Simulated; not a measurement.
**CdAg3 (Pm-3m): relaxation of cell and ions from a Python script**

Aim: a relaxation of cell and ions, for CdAg3 (Pm-3m), run from a script.

All numbers are computed with the Python package of the program. Level of theory: DFT r2SCAN, plane waves, PAW.

### Step 1. Starting point

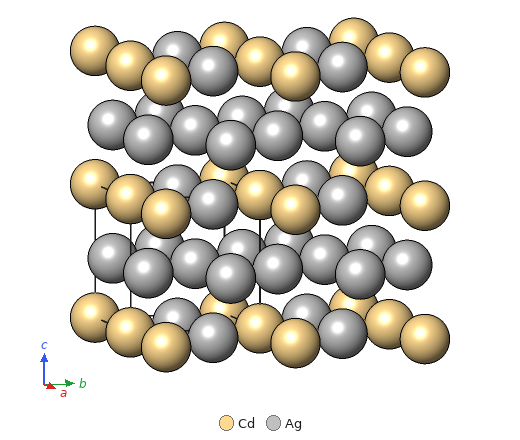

The structure that the script starts from, seen slightly off an axis (cadmium orange, silver light grey). 2×2×2 cells are drawn. Atoms on cell faces are repeated.

No structure file is read: the coordinates are typed or built in the script.

### Step 2. Script

File vcrelax_cdag3.py:

```python
import dft as az
from ase import Atoms
from ase.data import atomic_numbers
from ase.neighborlist import neighbor_list
import numpy as np
import spglib

def edges_and_angles(cell):
    cell = np.asarray(cell)
    a, b, c = np.linalg.norm(cell, axis=1)
    cosines = cell[1] @ cell[2] / (b * c), cell[0] @ cell[2] / (a * c), cell[0] @ cell[1] / (a * b)
    return (a, b, c, *np.degrees(np.arccos(cosines)))


def main() -> None:
    cell = (
        az.Lattice.cubic(4.15942)
        .space_group(221)
        .atom("Cd", (0.0, 0.0, 0.0))
        .atom("Ag", (0.0, 0.5, 0.5))
    )

    model = cell.calculation()
    model = model.functional("r2scan").basis(650)
    model = model.kpoints(6).occupations("cold", width=0.1)
    model = model.relax(force_tolerance=0.005, fix_cell=["shape"])
    model = model.band_table()
    steps = []


    def follow(event):
        if event["event"] != "relax_step":
            return
        row = event["data"]
        steps.append(row)
        print(f"step {row['step']:3d}  E = {row['lagrangian_ev']:.5f} eV  largest force component = {row['allowed_force_max_ev_ang']:.4f} eV/A  P = {row['pressure_gpa']:.3f} GPa")


    done = model.session().plan(threads=1).execute(on_event=follow)
    summary = done.report

    first, last = steps[0], steps[-1]
    symbols = [site.symbol for site in done.lattice.sites]
    print(f"energy gained {first['lagrangian_ev'] - last['lagrangian_ev']:.4f} eV in {len(steps) - 1} steps")
    for label, vectors in (("before", first["cell_ang"]), ("after", done.lattice.cell_ang)):
        print(label, "a b c (A) {:.4f} {:.4f} {:.4f}  angles {:.2f} {:.2f} {:.2f}".format(*edges_and_angles(vectors)), f" V = {abs(np.linalg.det(vectors)):.3f} A^3")
    print("final stress xx yy zz (GPa, compression positive):", np.round(np.diag(summary["stress_gpa"]), 3) + 0.0)

    final = Atoms(symbols, positions=last["positions_ang"], cell=done.lattice.cell_ang, pbc=True)
    i, j, d = neighbor_list("ijd", final, 4.5)
    print("neighbours within 1.2 times the shortest distance of each atom (A)")
    for atom in range(len(final)):
        near = [m for m in np.argsort(d) if i[m] == atom]
        shell = [m for m in near if d[m] < 1.2 * d[near[0]]]
        print(f"{symbols[atom]}{atom} ({len(shell)}):", ", ".join(f"{symbols[j[m]]} {d[m]:.3f}" for m in shell))

    print("relaxed fractional positions")
    for site in done.lattice.sites:
        print(f"  {site.symbol:2s}", " ".join(f"{v % 1:8.5f}" for v in np.round(site.position_frac, 5)))

    change = np.array(last["positions_ang"]) @ np.linalg.inv(last["cell_ang"]) - np.array(first["positions_ang"]) @ np.linalg.inv(first["cell_ang"])
    moved = np.linalg.norm(change @ np.array(last["cell_ang"]), axis=1)
    print("displacement within the cell, strain taken out (A):", " ".join(f"{s}:{d:.3f}" for s, d in zip(symbols, moved)))

    n_atoms = len(summary["lattice"]["sites"])
    print("F =", round(summary["free_energy_ev"], 4), "eV for", n_atoms, "atoms")
    print("E(sigma -> 0) =", round(summary["energy_sigma0_ev"], 4), "eV, TS =", round(summary["entropy_ts_ev"], 5), "eV")
    print("closed by", summary["closed_by"], "after", summary["n_iterations"], "iterations")

    table = np.array(summary["eigenvalues_ev"]) - summary["fermi_energy_ev"]
    filling = np.array(summary["occupations"])
    weights = np.tile(summary["kweights"], len(table) // len(summary["kweights"]))
    print("band   lowest  highest (eV from E_F)  electrons")
    for band in range(table.shape[1]):
        if table[:, band].max() > -10:
            print(f"{band + 1:4d} {table[:, band].min():8.3f} {table[:, band].max():8.3f} {weights @ filling[:, band]:18.4f}")
    print("electrons counted from the table:", round(float(weights @ filling.sum(axis=1)), 5))

    spg_cell = (done.lattice.cell_ang, [s.position_frac for s in done.lattice.sites], [atomic_numbers[s.symbol] for s in done.lattice.sites])
    found = spglib.get_symmetry_dataset(spg_cell, symprec=1e-3)
    print(found.international, found.number, "point group", found.pointgroup)
    for site, letter, group in zip(done.lattice.sites, found.wyckoffs, found.site_symmetry_symbols):
        print(f"  {site.symbol:2s} Wyckoff {letter}  site symmetry {group}")


if __name__ == "__main__":
    main()
```

### Step 3. Launch

The run is started by

```bash
$ python vcrelax_cdag3.py
```

The log of the run:

```text
step   1  E = -31080.19725 eV  largest force component = 0.0000 eV/A  P = -0.610 GPa
step   2  E = -31080.19708 eV  largest force component = 0.0000 eV/A  P = 0.718 GPa
step   3  E = -31080.19818 eV  largest force component = 0.0000 eV/A  P = -0.012 GPa
step   4  E = -31080.19814 eV  largest force component = 0.0000 eV/A  P = -0.013 GPa
energy gained 0.0009 eV in 3 steps
before a b c (A) 4.1594 4.1594 4.1594  angles 90.00 90.00 90.00  V = 71.961 A^3
after a b c (A) 4.1507 4.1507 4.1507  angles 90.00 90.00 90.00  V = 71.509 A^3
final stress xx yy zz (GPa, compression positive): [-0.013 -0.013 -0.013]
neighbours within 1.2 times the shortest distance of each atom (A)
Cd0 (12): Ag 2.935, Ag 2.935, Ag 2.935, Ag 2.935, Ag 2.935, Ag 2.935, Ag 2.935, Ag 2.935, Ag 2.935, Ag 2.935, Ag 2.935, Ag 2.935
Ag1 (12): Cd 2.935, Ag 2.935, Cd 2.935, Cd 2.935, Ag 2.935, Cd 2.935, Ag 2.935, Ag 2.935, Ag 2.935, Ag 2.935, Ag 2.935, Ag 2.935
Ag2 (12): Cd 2.935, Ag 2.935, Ag 2.935, Cd 2.935, Ag 2.935, Cd 2.935, Ag 2.935, Cd 2.935, Ag 2.935, Ag 2.935, Ag 2.935, Ag 2.935
Ag3 (12): Ag 2.935, Ag 2.935, Cd 2.935, Cd 2.935, Ag 2.935, Cd 2.935, Ag 2.935, Ag 2.935, Cd 2.935, Ag 2.935, Ag 2.935, Ag 2.935
relaxed fractional positions
  Cd  0.00000  0.00000  0.00000
  Ag  0.00000  0.50000  0.50000
  Ag  0.50000  0.00000  0.50000
  Ag  0.50000  0.50000  0.00000
displacement within the cell, strain taken out (A): Cd:0.000 Ag:0.000 Ag:0.000 Ag:0.000
F = -31080.1981 eV for 4 atoms
E(sigma -> 0) = -31080.1979 eV, TS = 0.00067 eV
closed by deck_thresholds after 4 iterations
band   lowest  highest (eV from E_F)  electrons
  17   -9.747   -9.545             2.0000
  18   -9.747   -9.479             2.0000
  19   -9.706   -9.457             2.0000
  20   -9.618   -9.335             2.0000
  21   -9.618   -9.264             2.0000
  22   -8.714   -6.309             2.0000
  23   -6.994   -5.993             2.0000
  24   -6.263   -5.865             2.0000
  25   -6.215   -5.771             2.0000
  26   -6.213   -5.503             2.0000
  27   -5.934   -5.503             2.0000
  28   -5.754   -5.158             2.0000
  29   -5.525   -4.532             2.0000
  30   -5.459   -4.532             2.0000
  31   -5.210   -4.532             2.0000
  32   -5.040   -4.166             2.0000
  33   -4.863   -4.166             2.0000
  34   -4.863   -3.762             2.0000
  35   -4.541   -3.551             2.0000
  36   -4.507   -3.551             2.0000
  37   -4.159   -1.418             2.0000
  38   -3.814    0.701             1.9398
  39   -1.431    4.643             0.8380
  40   -1.431    4.643             0.2222
  41    1.455    7.496             0.0000
  42    2.480    7.510             0.0000
  43    2.480    8.627             0.0000
  44    2.480    9.606             0.0000
  45    6.806   14.679             0.0000
  46    7.260   14.679             0.0000
  47    8.721   14.679             0.0000
electrons counted from the table: 77.0
Pm-3m 221 point group m-3m
  Cd Wyckoff a  site symmetry m-3m
  Ag Wyckoff c  site symmetry 4/mm.m
  Ag Wyckoff c  site symmetry 4/mm.m
  Ag Wyckoff c  site symmetry 4/mm.m
```

Wall time 53 s (1 thread of Arm Neoverse V1, shared host); peak memory 0.73 GiB.

Lines on the test bed's own set-up are left out of the output.

### Step 4. What the engine kept of the run

From the engine's report, whether the script printed it or not:

```
                                    item         value
                       SCF cycles in all            28
                         k-points solved            20
                             plane waves          2721
                                   bands            47
                       valence electrons            77
                        free energy (eV)  -31080.19814
                        Fermi level (eV)        17.074
pressure (GPa; positive when compressed)         -0.01
```

### Step 5. Path of the relaxation

The steps of the relaxation:

| step | E - E(step 1) (eV/cell) | largest force component (eV/Å) | pressure (GPa) | volume (Å³) |
| --- | --- | --- | --- | --- |
| 1 | 0.0000 | 0.0000 | -0.61 | 71.96 |
| 2 | 0.0002 | 0.0000 | 0.72 | 70.98 |
| 3 | -0.0009 | 0.0000 | -0.01 | 71.51 |
| 4 | -0.0009 | 0.0000 | -0.01 | 71.51 |

Step 1 is the start. Step 4 repeats the geometry before it on a plane-wave basis chosen anew for that cell, so its energy need not be comparable with the rows above. Step 2 was tried and not accepted.

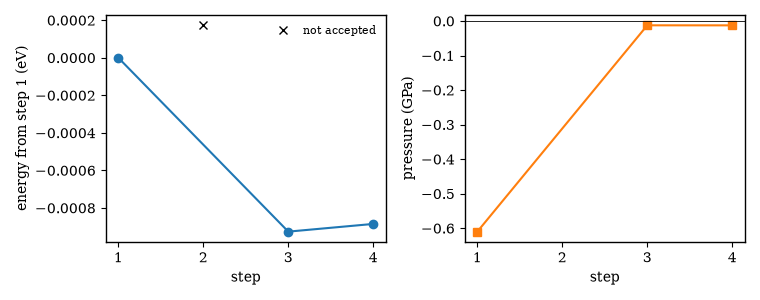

Energy and pressure along the relaxation.

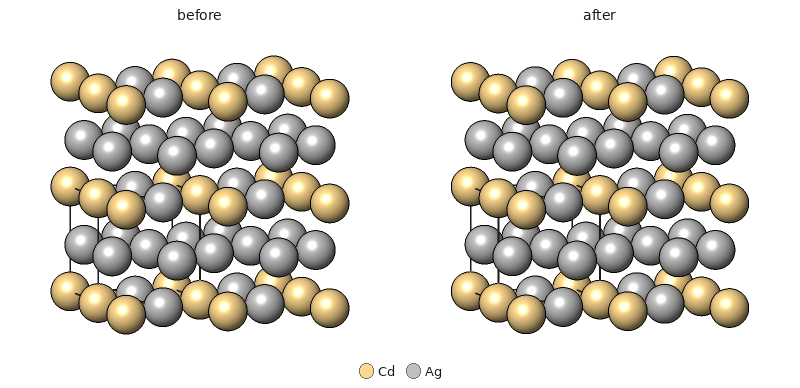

The structure before (left) and after (right) the relaxation, drawn at the same scale. The change is too small to see at this scale.

|  | before | after | change |
| --- | --- | --- | --- |
| a (Å) | 4.159 | 4.151 | -0.2 % |
| b (Å) | 4.159 | 4.151 | -0.2 % |
| c (Å) | 4.159 | 4.151 | -0.2 % |
| volume (Å³/atom) | 17.99 | 17.88 | -0.6 % |
| shortest distance (Å) | 2.941 | 2.935 | -0.2 % |
| space group (0.01 Å) | Pm-3m | Pm-3m | same |

Forces and stress were held to the start's 48 operations: a distortion of lower symmetry was not tested.

### Step 6. The command-line twin

The engine's input of that run, saved to a file, gives the whole log.

File input.yaml:

```yaml
crystal:
  lattice: { bravais: cubic, a: 4.15942 }
  space_group: 221
  atoms:
    - { symbol: Cd, position: [0.0, 0.0, 0.0] }
    - { symbol: Ag, position: [0.0, 0.5, 0.5] }
basis:
  ecutwfc: 650.0
kpoints:
  mp_grid: { grid: [6, 6, 6] }
hamiltonian:
  xc: r2scan
scf:
  occupations: { method: cold, width: 0.1 }
relax:
  f_tol: 0.005
  cell: { fix: [shape] }
output:
  eigenvalues: true
```

The run is started by

```bash
$ dft run input.yaml --threads 1 --pin off --max-ram 3072MiB --backend cpu --events-out ev --progress --plain --runs-dir out
```

The log of the run, shortened:

```text
Warning: RAYON_NUM_THREADS=1 ignored (pool sized by the plan → 1); use --threads N
[...]
crystal.space_group: 221 is read as Pm-3m: the typed cell holds Cd1Ag3 (Cd 1a, Ag 3c). Least distances (Å): Cd–Cd 4.159, Cd–Ag 2.941, Ag–Ag 2.941
[...]
Pseudopotentials: kind: paw
Pseudopotential: Cd, paw, valence charge 20, recommended cutoff 500 eV (meta_gga), Cd.paw
Pseudopotential: Ag, paw, valence charge 19, recommended cutoff 500 eV (meta_gga), Ag.paw
Functional definition: r2SCAN
[...]
Crystal: 4 atoms, lattice volume = 71.961 Å³
Basis set: ecut = 650 eV, 2721 PW (Γ), exchange–correlation on 144×144×144 points (64 copies of the dense FFT grid, shifted against one another)
Bands: 47, of which v1, the nominal top of the filled ones, is band 39 counted from 1 (38 counted from 0)
Symmetry: 48 space group operations
Space group: Pm-3m (ITA 221), of the structure as read, at distance tolerance 4.2e-5 Å
k-points: 20 of 216
[...]
--- Stress (GPa, compression-positive) ---
       -0.012529      -0.000000       0.000000
       -0.000000      -0.012529       0.000000
        0.000000       0.000000      -0.012529
  P = ⅓ Tr σ = -0.0125 GPa (-0.125 kbar)
--- Band table (eV; the first three rows and the last of 20) ---
[...]
--- Relaxed structure (3 steps of the walk, 2 accepted, 1 SCFs on fresh bases) ---
  F+E_penalty+E_count = -31080.19813998 eV   max|allowed force component| = 7.705e-29 eV/Å   (the final SCF, on the basis selected at the relaxed cell)
  cell:  # Å, volume = 71.5092 Å³
    - [4.150692789132853, 3.031309595421337e-35, 3.504344142035379e-35]
    - [2.541566319227774e-16, 4.150692789132853, 8.379850850712509e-35]
    - [2.541566319227774e-16, 2.541566319227774e-16, 4.150692789132853]
  atoms:
    - { symbol: Cd, position: [7.457367946057375e-48, -2.6320122162555444e-48, 8.88304122986246e-48] }
    - { symbol: Ag, position: [-1.232595164407831e-32, 0.49999999999999994, 0.5] }
    - { symbol: Ag, position: [0.49999999999999994, -6.162975822039155e-33, 0.5] }
    - { symbol: Ag, position: [0.49999999999999994, 0.5, 5.369584302575221e-48] }
```

It took 52 s on 1 thread of Arm Neoverse V1, shared host; peak memory 0.61 GiB.

Script and command line differ by 0.000 meV in the energy.

### Step 7. Outcome

| quantity | value |
| --- | --- |
| free energy | -31080.1981 eV (-7770.0495 eV/atom) |
| moves of the relaxation | 1 |
| energy gained (ahead of the last change of basis) | 0.2 meV/atom |
| last largest force component | 0.0000 eV/Å |
| relaxed conventional cell | a = 4.151 Å, b = 4.151 Å, c = 4.151 Å, α = 90.00°, β = 90.00°, γ = 90.00° |
| space group at the end | Pm-3m |

In words: The volume shrank by 0.6 % over 1 move, and the space group stayed Pm-3m. Reading the output:
- Forces vanish by symmetry, so the ions can't move, and the end may be a saddle.
- For a metal this k-point mesh is coarse: on a finer one energies can move by several to tens of meV an atom and pressures by half a GPa or more, differences at one mesh by less.
- Energies along a relaxation are free energies. Rows at an unchanged volume are solved on a plane-wave basis chosen afresh for that cell, so the energy jumps there and such rows are no steps of the walk.
- This cell is a computed structure, which may not be the phase found in nature.
